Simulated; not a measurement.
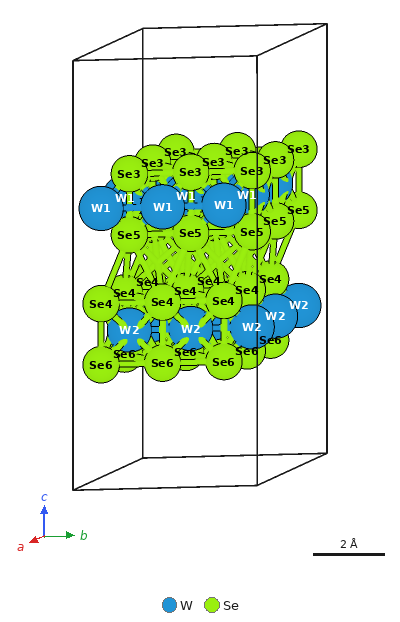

Figure 1. The structure as given in the input (ball-and-stick view of the 3 × 3 repeat of the cell, with the vacuum cut short, seen slightly off an axis; atoms are numbered from 1 in the order of the input).

**WSe2: single-point calculation**

System: WSe2 (P-3m1, 6 atoms in the cell).
Method: DFT, r2SCAN, plane waves, PAW, no spin polarisation.

The structure derives from a Materials Project entry. Some settings of this run were made unusual or wrong on purpose. Figures and captions count atoms from 1; the log counts them from 0 in places.

Input file
```yaml
crystal:
  lattice:
    - [1.75413435, 0.0, 0.0]
    - [-0.87706717, 1.51912491, 0.0]
    - [0.0, 0.0, 13.50719177]
  atoms:
    - { symbol: W, position: [0.6666666667, 0.3333333333, 0.1341767714] }
    - { symbol: W, position: [0.3333333333, 0.6666666667, 0.8658232286] }
    - { symbol: Se, position: [0.3333333333, 0.6666666667, 0.1992341612] }
    - { symbol: Se, position: [0.6666666667, 0.3333333333, 0.930928674] }
    - { symbol: Se, position: [0.3333333333, 0.6666666667, 0.069071326] }
    - { symbol: Se, position: [0.6666666667, 0.3333333333, 0.8007658388] }
basis:
  ecutwfc: 500
kpoints:
  mp_grid: { grid: [12, 12, 2] }
hamiltonian:
  xc: r2scan
scf:
  occupations: { method: gaussian, width: 0.02 }
  max_iter: 75
output:
  forces: true
  eigenvalues: true
  stress: true
```

Machine: 2 threads of Arm Neoverse V1, 24 GiB of memory available, shared host.

Launched with:
```bash
dft run input.yaml --threads 2 --pin off --max-ram 5120MiB --backend cpu --events-out ev --progress --plain --runs-dir out
```

Log
```
Engine: dft, aarch64-unknown-linux-gnu
Pseudopotentials: kind: paw
Pseudopotential: W, paw, valence charge 14, recommended cutoff 500 eV (meta_gga), W.paw
Pseudopotential: Se, paw, valence charge 16, recommended cutoff 500 eV (meta_gga), Se.paw
Functional definition: r2SCAN
  parameter k0 = 0.174
  parameter k1 = 0.065
  parameter a1 = 4.9479
  exchange = r2scan_x(k0 = k0, k1 = k1, a1 = a1)
  correlation = r2scan_c
Crystal: 6 atoms, lattice volume = 35.993 Å³
Basis set: ecut = 500 eV, 943 PW (Γ), exchange–correlation on 60×60×400 points (64 copies of the dense FFT grid, shifted against one another)
Bands: 56, of which v1, the nominal top of the filled ones, is band 46 counted from 1 (45 counted from 0)
Symmetry: 12 space group operations
Space group: P-3m1 (ITA 164), of the structure as read, at distance tolerance 3.3e-5 Å
k-points: 38 of 288
Non-local potential: W, projectors of the file, l = 0: 3, l = 1: 2, l = 2: 2, l = 3: 1
Non-local potential: Se, projectors of the file, l = 0: 2, l = 1: 2, l = 2: 3, l = 3: 1
PAW form: soft (Blöchl's): semilocal exchange-correlation on the pseudo side does not see the compensation charge
PAW frozen core: W, regenerated for the run's functional (the file was generated under x = pbe(κ = 0.804, μ = 0.2195149727645171), c = pbe(β = 0.06672455060314922))
PAW frozen core: Se, regenerated for the run's functional (the file was generated under x = pbe(κ = 0.804, μ = 0.2195149727645171), c = pbe(β = 0.06672455060314922))
PAW one-centre angular grid: W, 590 points (default); XC on 160 Gauss nodes
PAW one-centre angular grid: Se, 590 points (default); XC on 160 Gauss nodes
Initial density: superposition of atomic densities (neutral atoms: chi_scale 0, normalization atom), corrected by the library's trained network
Initial wavefunctions: pseudopotential atomic-orbital guess
Functional: x = r2scan, c = r2scan; τ floored in thin density (d = 2e-4 eV/Å³)
SCF iter   1: F=—  HF=-105221.287443 eV  |F-HF|=—  |Δ(HF+E_count)|=         —  Δρ=7.40e0  dr2=5.14e5  dr2_τ=5.87e3  ethr=1.77e-3  ⟨swp⟩=93.0  Hψ=165640  notcnv=262  defer=1841
preconditioner: auto → LDOS  [metal: Δε(μ)=0.019 eV  Ē_g=180.882 eV  σ=0.020 eV  W_gap=0.49  n_scr=12 (ndim 8)  ℏωp=6.7 eV  f_vac=0.408  D(μ)=3.75/eV (n_scr^D=48)  β→1.0]
SCF iter   2: F=—  HF=-152550.994571 eV  |F-HF|=—  |Δ(HF+E_count)|=    4.73e4  Δρ=8.60e0  dr2=1.85e5  dr2_τ=4.86e4  ethr=1.77e-3  ⟨swp⟩=46.0  Hψ=144075  notcnv=1733  defer=395
SCF iter   3: F=—  HF=-98820.216748 eV  |F-HF|=—  |Δ(HF+E_count)|=    5.37e4  Δρ=6.77e0  dr2=1.09e5  dr2_τ=2.12e4  ethr=1.77e-3  ⟨swp⟩=46.0  Hψ=98713  notcnv=1362  defer=388
SCF iter   4: F=—  HF=-75288.972659 eV  |F-HF|=—  |Δ(HF+E_count)|=    2.35e4  Δρ=7.36e0  dr2=6.09e4  dr2_τ=6.80e3  ethr=1.77e-3  ⟨swp⟩=46.0  Hψ=125786  notcnv=1005  defer=381
SCF iter   5: F=—  HF=-60762.190214 eV  |F-HF|=—  |Δ(HF+E_count)|=    1.45e4  Δρ=3.51e0  dr2=3.70e4  dr2_τ=6.92e2  ethr=1.77e-3  ⟨swp⟩=46.0  Hψ=110970  notcnv=971  defer=372
SCF iter   6: F=—  HF=-49634.321535 eV  |F-HF|=—  |Δ(HF+E_count)|=    1.11e4  Δρ=5.96e0  dr2=2.71e4  dr2_τ=2.18e3  ethr=1.77e-3  ⟨swp⟩=40.8  Hψ=85722  notcnv=14  defer=372
SCF iter   7: F=—  HF=-48208.440758 eV  |F-HF|=—  |Δ(HF+E_count)|=    1.43e3  Δρ=2.20e0  dr2=6.83e3  dr2_τ=2.60e2  ethr=1.77e-3  ⟨swp⟩=35.6  Hψ=53842  notcnv=0  defer=370
SCF iter   8: F=—  HF=-46782.916153 eV  |F-HF|=—  |Δ(HF+E_count)|=    1.43e3  Δρ=1.97e0  dr2=6.92e3  dr2_τ=2.33e2  ethr=1.77e-3  ⟨swp⟩=22.2  Hψ=30662  notcnv=0  defer=369
SCF iter   9: F=—  HF=-43916.563495 eV  |F-HF|=—  |Δ(HF+E_count)|=    2.87e3  Δρ=8.82e-1  dr2=3.10e3  dr2_τ=7.85e1  ethr=1.77e-3  ⟨swp⟩=23.8  Hψ=30423  notcnv=0  defer=361
SCF iter  10: F=—  HF=-43922.394498 eV  |F-HF|=—  |Δ(HF+E_count)|=    5.83e0  Δρ=2.83e0  dr2=5.28e4  dr2_τ=3.12e2  ethr=1.77e-3  ⟨swp⟩=29.5  Hψ=53869  notcnv=0  defer=310  recentre
SCF iter  11: F=—  HF=-44208.786385 eV  |F-HF|=—  |Δ(HF+E_count)|=    2.86e2  Δρ=8.21e-1  dr2=5.21e3  dr2_τ=5.10e1  ethr=1.77e-3  ⟨swp⟩=43.8  Hψ=83886  notcnv=32  defer=403
SCF iter  12: F=—  HF=-43602.451515 eV  |F-HF|=—  |Δ(HF+E_count)|=    6.06e2  Δρ=5.87e-1  dr2=3.14e3  dr2_τ=2.67e1  ethr=1.77e-3  ⟨swp⟩=21.1  Hψ=28038  notcnv=0  defer=375
SCF iter  13: F=—  HF=-43295.375945 eV  |F-HF|=—  |Δ(HF+E_count)|=    3.07e2  Δρ=5.09e-1  dr2=2.38e3  dr2_τ=1.47e1  ethr=1.77e-3  ⟨swp⟩=14.8  Hψ=15864  notcnv=0  defer=371
SCF iter  14: F=—  HF=-42735.060296 eV  |F-HF|=—  |Δ(HF+E_count)|=    5.60e2  Δρ=4.02e-1  dr2=1.53e3  dr2_τ=8.95e0  ethr=1.77e-3  ⟨swp⟩=13.2  Hψ=15212  notcnv=0  defer=360
SCF iter  15: F=—  HF=-42336.069766 eV  |F-HF|=—  |Δ(HF+E_count)|=    3.99e2  Δρ=3.02e-1  dr2=8.15e2  dr2_τ=3.72e0  ethr=1.77e-3  ⟨swp⟩=14.4  Hψ=17345  notcnv=0  defer=346
SCF iter  16: F=—  HF=-42029.693152 eV  |F-HF|=—  |Δ(HF+E_count)|=    3.06e2  Δρ=3.37e-1  dr2=2.43e2  dr2_τ=2.04e0  ethr=1.77e-3  ⟨swp⟩=22.7  Hψ=25922  notcnv=0  defer=342
SCF iter  17: F=—  HF=-41980.318285 eV  |F-HF|=—  |Δ(HF+E_count)|=    4.94e1  Δρ=5.53e-1  dr2=1.20e3  dr2_τ=1.18e1  ethr=1.77e-3  ⟨swp⟩=15.1  Hψ=18085  notcnv=0  defer=273  recentre
SCF iter  18: F=—  HF=-41918.015542 eV  |F-HF|=—  |Δ(HF+E_count)|=    6.23e1  Δρ=2.86e-1  dr2=7.84e1  dr2_τ=1.16e0  ethr=1.77e-3  ⟨swp⟩=17.6  Hψ=15955  notcnv=0  defer=293
SCF iter  19: F=—  HF=-42200.622883 eV  |F-HF|=—  |Δ(HF+E_count)|=    2.83e2  Δρ=8.68e-1  dr2=9.30e3  dr2_τ=4.37e1  ethr=1.77e-3  ⟨swp⟩=12.7  Hψ=16576  notcnv=0  defer=147  recentre
automatic band count: iteration 19 solves 55 bands in place of 56: the levels show a gap, and the empty bands left out lie too high to hold charge; the band table lists the bands solved (type scf.n_extra_bands for more)
SCF iter  20: F=—  HF=-42071.032199 eV  |F-HF|=—  |Δ(HF+E_count)|=    1.30e2  Δρ=1.83e-1  dr2=3.85e2  dr2_τ=2.18e0  ethr=1.77e-3  ⟨swp⟩=34.4  Hψ=36251  notcnv=3  defer=317
SCF iter  21: F=—  HF=-41993.851563 eV  |F-HF|=—  |Δ(HF+E_count)|=    7.72e1  Δρ=1.34e-1  dr2=2.06e2  dr2_τ=3.90e-1  ethr=1.77e-3  ⟨swp⟩=19.2  Hψ=15688  notcnv=1  defer=291
SCF iter  22: F=—  HF=-41932.763077 eV  |F-HF|=—  |Δ(HF+E_count)|=    6.11e1  Δρ=8.20e-2  dr2=6.99e1  dr2_τ=1.37e-1  ethr=1.77e-3  ⟨swp⟩=15.6  Hψ=13165  notcnv=0  defer=264
SCF iter  23: F=—  HF=-41925.768520 eV  |F-HF|=—  |Δ(HF+E_count)|=    6.99e0  Δρ=7.07e-2  dr2=5.66e1  dr2_τ=1.64e-1  ethr=1.77e-3  ⟨swp⟩=8.6  Hψ=5705  notcnv=0  defer=226
SCF iter  24: F=—  HF=-41912.363533 eV  |F-HF|=—  |Δ(HF+E_count)|=    1.34e1  Δρ=5.46e-2  dr2=3.36e1  dr2_τ=9.41e-2  ethr=1.77e-3  ⟨swp⟩=9.8  Hψ=6030  notcnv=0  defer=242
SCF iter  25: F=—  HF=-41922.543340 eV  |F-HF|=—  |Δ(HF+E_count)|=    1.02e1  Δρ=7.84e-2  dr2=6.66e1  dr2_τ=2.84e-1  ethr=1.77e-3  ⟨swp⟩=27.0  Hψ=17108  notcnv=0  defer=69
automatic band count: iteration 25 solves 56 bands in place of 55: the levels no longer show a gap clear of their residuals, so the SCF keeps every band
SCF iter  26: F=—  HF=-41909.940098 eV  |F-HF|=—  |Δ(HF+E_count)|=    1.26e1  Δρ=5.18e-2  dr2=3.33e1  dr2_τ=1.36e-1  ethr=1.77e-3  ⟨swp⟩=10.9  Hψ=6170  notcnv=0  defer=160
SCF iter  27: F=—  HF=-41901.218624 eV  |F-HF|=—  |Δ(HF+E_count)|=    8.72e0  Δρ=5.88e-2  dr2=1.66e1  dr2_τ=1.03e-1  ethr=1.77e-3  ⟨swp⟩=10.9  Hψ=7349  notcnv=0  defer=160
SCF iter  28: F=—  HF=-41898.300388 eV  |F-HF|=—  |Δ(HF+E_count)|=    2.92e0  Δρ=9.59e-2  dr2=8.06e1  dr2_τ=4.86e-1  ethr=1.77e-3  ⟨swp⟩=14.7  Hψ=11253  notcnv=0  defer=197  recentre
SCF iter  29: F=—  HF=-41899.248048 eV  |F-HF|=—  |Δ(HF+E_count)|=   9.48e-1  Δρ=3.89e-2  dr2=1.64e1  dr2_τ=9.07e-2  ethr=1.77e-3  ⟨swp⟩=13.8  Hψ=8340  notcnv=0  defer=248
SCF iter  30: F=—  HF=-41895.342722 eV  |F-HF|=—  |Δ(HF+E_count)|=    3.91e0  Δρ=2.08e-2  dr2=4.98e0  dr2_τ=2.51e-2  ethr=1.77e-3  ⟨swp⟩=9.1  Hψ=4762  notcnv=0  defer=221
SCF iter  31: F=—  HF=-41894.477713 eV  |F-HF|=—  |Δ(HF+E_count)|=   8.65e-1  Δρ=1.34e-2  dr2=1.95e0  dr2_τ=1.12e-2  ethr=1.77e-3  ⟨swp⟩=7.5  Hψ=3824  notcnv=0  defer=199
SCF iter  32: F=—  HF=-41893.947213 eV  |F-HF|=—  |Δ(HF+E_count)|=   5.30e-1  Δρ=4.95e-3  dr2=5.02e-2  dr2_τ=4.84e-4  ethr=1.77e-3  ⟨swp⟩=9.4  Hψ=4561  notcnv=0  defer=207
SCF iter  33: F=—  HF=-41893.945304 eV  |F-HF|=—  |Δ(HF+E_count)|=   1.91e-3  Δρ=2.31e-3  dr2=1.39e-2  dr2_τ=1.85e-4  ethr=5.46e-5  ⟨swp⟩=8.5  Hψ=5436  notcnv=0  defer=204
SCF iter  34: F=—  HF=-41893.948567 eV  |F-HF|=—  |Δ(HF+E_count)|=   3.26e-3  Δρ=1.66e-3  dr2=2.61e-2  dr2_τ=1.72e-4  ethr=1.51e-5  ⟨swp⟩=9.2  Hψ=4665  notcnv=0  defer=187
SCF iter  35: F=—  HF=-41893.944927 eV  |F-HF|=—  |Δ(HF+E_count)|=   3.64e-3  Δρ=4.35e-4  dr2=1.00e-4  dr2_τ=2.02e-5  ethr=1.51e-5  ⟨swp⟩=6.8  Hψ=3665  notcnv=0  defer=175
SCF iter  36: F=—  HF=-41893.945141 eV  |F-HF|=—  |Δ(HF+E_count)|=   2.14e-4  Δρ=3.26e-4  dr2=2.81e-4  dr2_τ=3.87e-6  ethr=1.09e-7  ⟨swp⟩=7.8  Hψ=7309  notcnv=0  defer=159
SCF iter  37: F=—  HF=-41893.945151 eV  |F-HF|=—  |Δ(HF+E_count)|=   9.87e-6  Δρ=2.67e-4  dr2=2.85e-4  dr2_τ=8.51e-7  ethr=1.09e-7  ⟨swp⟩=3.8  Hψ=2932  notcnv=0  defer=151
SCF iter  38: F=—  HF=-41893.945101 eV  |F-HF|=—  |Δ(HF+E_count)|=   5.03e-5  Δρ=6.12e-5  dr2=7.91e-6  dr2_τ=7.64e-8  ethr=1.09e-7  ⟨swp⟩=4.9  Hψ=3363  notcnv=0  defer=149
SCF iter  39: F=—  HF=-41893.945106 eV  |F-HF|=—  |Δ(HF+E_count)|=   5.78e-6  Δρ=2.27e-5  dr2=2.10e-7  dr2_τ=4.65e-8  ethr=8.60e-9  ⟨swp⟩=4.3  Hψ=4316  notcnv=0  defer=147
SCF iter  40: F=-41893.945106 eV  HF=-41893.945106 eV  |F-HF|=1.29e-8  |Δ(HF+E_count)|=   2.41e-8  Δρ=5.85e-6  dr2=1.44e-8  dr2_τ=1.54e-9  ethr=1.09e-10  ⟨swp⟩=49.9  Hψ=30624  notcnv=0
SCF 1 converged in 40 iterations: F = -41893.945106 eV  dr2 = 1.44e-8
  greatest PAW one-centre occupation: 1.117 electrons in one spin orbital (limit 2), on the Se atom at site 4 (counted from 0), in its partial waves of l = 1
```

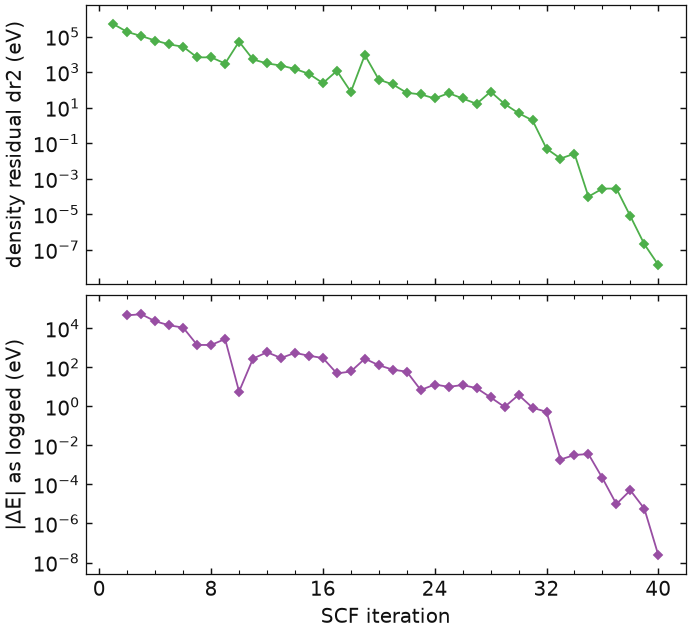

Figure 2. Convergence of the self-consistent field: density residual dr2 and size of the energy change against the SCF iteration. The residual falls unevenly and jumps up by a factor of two or more 5 times on the way down.

```
SCF converged after 40 iterations
Free energy (F): -41893.945106 eV
Harris-Foulkes:  -41893.945106 eV  (|F-HF|=1.29e-8)
Internal energy: -41893.944922 eV  (E = F + TS)
E sigma→0 (E₀):  -41893.945014 eV
Entropy (-TS):   -0.000184 eV (-0.031 meV/atom)
Fermi energy:    50.937896 eV
--- Per-component energies (eV) ---
  E_band       = -115.491224
  E_kinetic    = 2383.125169
  E_local      = -156855.872197  (includes V_loc(G=0)·N_el)
  E_nonlocal   = -1746.222178
  E_hartree    = 78714.741119
  E_xc         = -1087.599365
  E_vxc        = -1226.035598  (∫ρ·V_xc dr)
  E_paw        = -25363.952799  (= ΣΔE_a)
  E_vpaw       = -168.129995  (= ΣTr[D̂ρ^β])
  E_aug_tail   = -0.001118  (compensation charges beyond the density's cutoff)
  E_vtau       = 68.199394  (kinetic-family band-sum trace: ∫τ·v_τ [+ j·A + Jᵃ·Aᵃ] dr)
  E_ewald      = 62070.071425
  E_core_change = -8.234979  (= ΣΔE_core)
  E_smearing   = -0.000184  (= −TS)
  E_closure    = -0.000000  (closes the sum)
  Σ components = -41893.945106   (vs F -41893.945106, Δ=0.00e0)
--- Forces (eV/Å), atoms counted from 1 ---
  atom   1  W     -0.00000000     0.00000000     0.44247851
  atom   2  W      0.00000000     0.00000000    -0.44247851
  atom   3  Se     0.00000000     0.00000000   407.78690028
  atom   4  Se    -0.00000000    -0.00000000   382.77646163
  atom   5  Se     0.00000000     0.00000000  -382.77646163
  atom   6  Se    -0.00000000    -0.00000000  -407.78690028
  max |Σ_I F_I| component: 5.68e-14 eV/Å
--- Stress (GPa, compression-positive) ---
     6752.458926      -0.000000       0.000000
       -0.000000    6752.458926       0.000000
        0.000000      -0.000000    6597.448666
  P = ⅓ Tr σ = 6700.7888 GPa (67007.888 kbar)
--- Band table (eV; the first three rows and the last of 38) ---
  k-point 0: bands = ["-61.9076", "-61.9039", "-28.0706", "-28.0639", "-22.8101", "-22.8084", "-22.6431", "-22.6431", "-22.6324", "-22.6324", "-20.2998", "-20.2998", "-20.2961", "-20.2961", "-20.0560", "-20.0560", "-20.0229", "-20.0229", "-18.7512", "-18.7512", "-18.7284", "-18.7284", "-17.2041", "-17.0458", "2.2883", "2.2883", "2.2918", "2.2918", "6.3880", "10.8557", "15.8884", "21.9018", "23.0022", "23.0022", "23.0240", "23.0240", "23.5881", "25.3849", "38.2413", "41.2799", "42.9107", "42.9796", "42.9796", "43.0122", "43.0122", "43.7862", "44.7789", "47.4197", "50.9155", "54.6194", "54.7354", "61.3473", "61.3473", "61.4387", "61.4387", "61.6328"]
  k-point 1: bands = ["-61.9075", "-61.9039", "-28.0706", "-28.0639", "-22.8101", "-22.8085", "-22.6430", "-22.6430", "-22.6322", "-22.6322", "-20.2998", "-20.2998", "-20.2961", "-20.2961", "-20.0560", "-20.0560", "-20.0228", "-20.0228", "-18.7512", "-18.7512", "-18.7284", "-18.7284", "-17.2041", "-17.0459", "2.2920", "2.2920", "2.2936", "2.2936", "6.3878", "10.8527", "15.8882", "21.9013", "23.0030", "23.0030", "23.0279", "23.0279", "23.5875", "25.3842", "38.2408", "41.2758", "42.9120", "42.9824", "42.9824", "43.0152", "43.0152", "43.7851", "44.7813", "47.3976", "51.2356", "53.0161", "57.6855", "58.0178", "61.3480", "61.3480", "61.4390", "61.4390"]
  k-point 2: bands = ["-61.4545", "-61.4510", "-27.8920", "-27.8884", "-23.7077", "-23.6939", "-22.7597", "-22.7536", "-22.0205", "-22.0120", "-20.3625", "-20.3516", "-20.1927", "-20.1854", "-20.1121", "-20.0719", "-19.9363", "-19.9017", "-18.8901", "-18.8640", "-18.7601", "-18.7367", "-16.8746", "-16.6982", "-0.0632", "-0.0358", "1.5970", "1.5985", "6.9444", "11.4220", "16.4577", "21.5823", "21.6157", "22.5868", "24.7965", "24.8256", "25.5962", "27.2494", "36.5440", "37.1485", "39.5005", "41.5092", "41.5771", "43.2703", "46.7438", "46.7603", "47.1167", "49.6897", "51.7032", "55.0907", "55.2236", "61.0443", "61.7429", "62.3313", "62.5344", "62.6000"]
  k-point 37: bands = ["-49.9563", "-49.9563", "-32.9319", "-32.9174", "-31.9784", "-31.9784", "-27.2023", "-27.2023", "-20.6102", "-20.5403", "-19.8187", "-19.7561", "-19.6998", "-19.6998", "-19.0688", "-19.0602", "-18.9786", "-18.9786", "-18.4381", "-18.4381", "-16.3516", "-16.3516", "-15.8828", "-15.8828", "-11.9261", "-11.8358", "-5.6875", "-5.6875", "11.1668", "11.5859", "15.9133", "15.9133", "23.2020", "23.2020", "28.7984", "30.7394", "34.0953", "34.0953", "35.8995", "36.1897", "36.1897", "37.2094", "43.0327", "43.4687", "43.4687", "45.7788", "45.7788", "48.9551", "51.2882", "51.2882", "58.7612", "62.1187", "62.1187", "65.0090", "66.0667", "66.0667"]
```

What the run reported

```tsv
quantity	value
outcome	converged
space group (tolerance 0.01 Å)	P-3m1 (164)
electrons treated	92
free energy	−41893.9451 eV
Fermi energy	50.938 eV
gap on the k-point mesh	none (metallic)
pressure	6700.79 GPa
largest force (length of the vector)	407.787 eV/Å
wall time	98 s (CPU time 3.2 min)
peak memory	0.47 GiB
```

What went wrong

This input holds a deliberate fault: a lattice far too small (`crystal.lattice`). The atoms are squeezed together and the pressure is enormous. The program still converged, but the numbers can't be taken as results for the intended system.
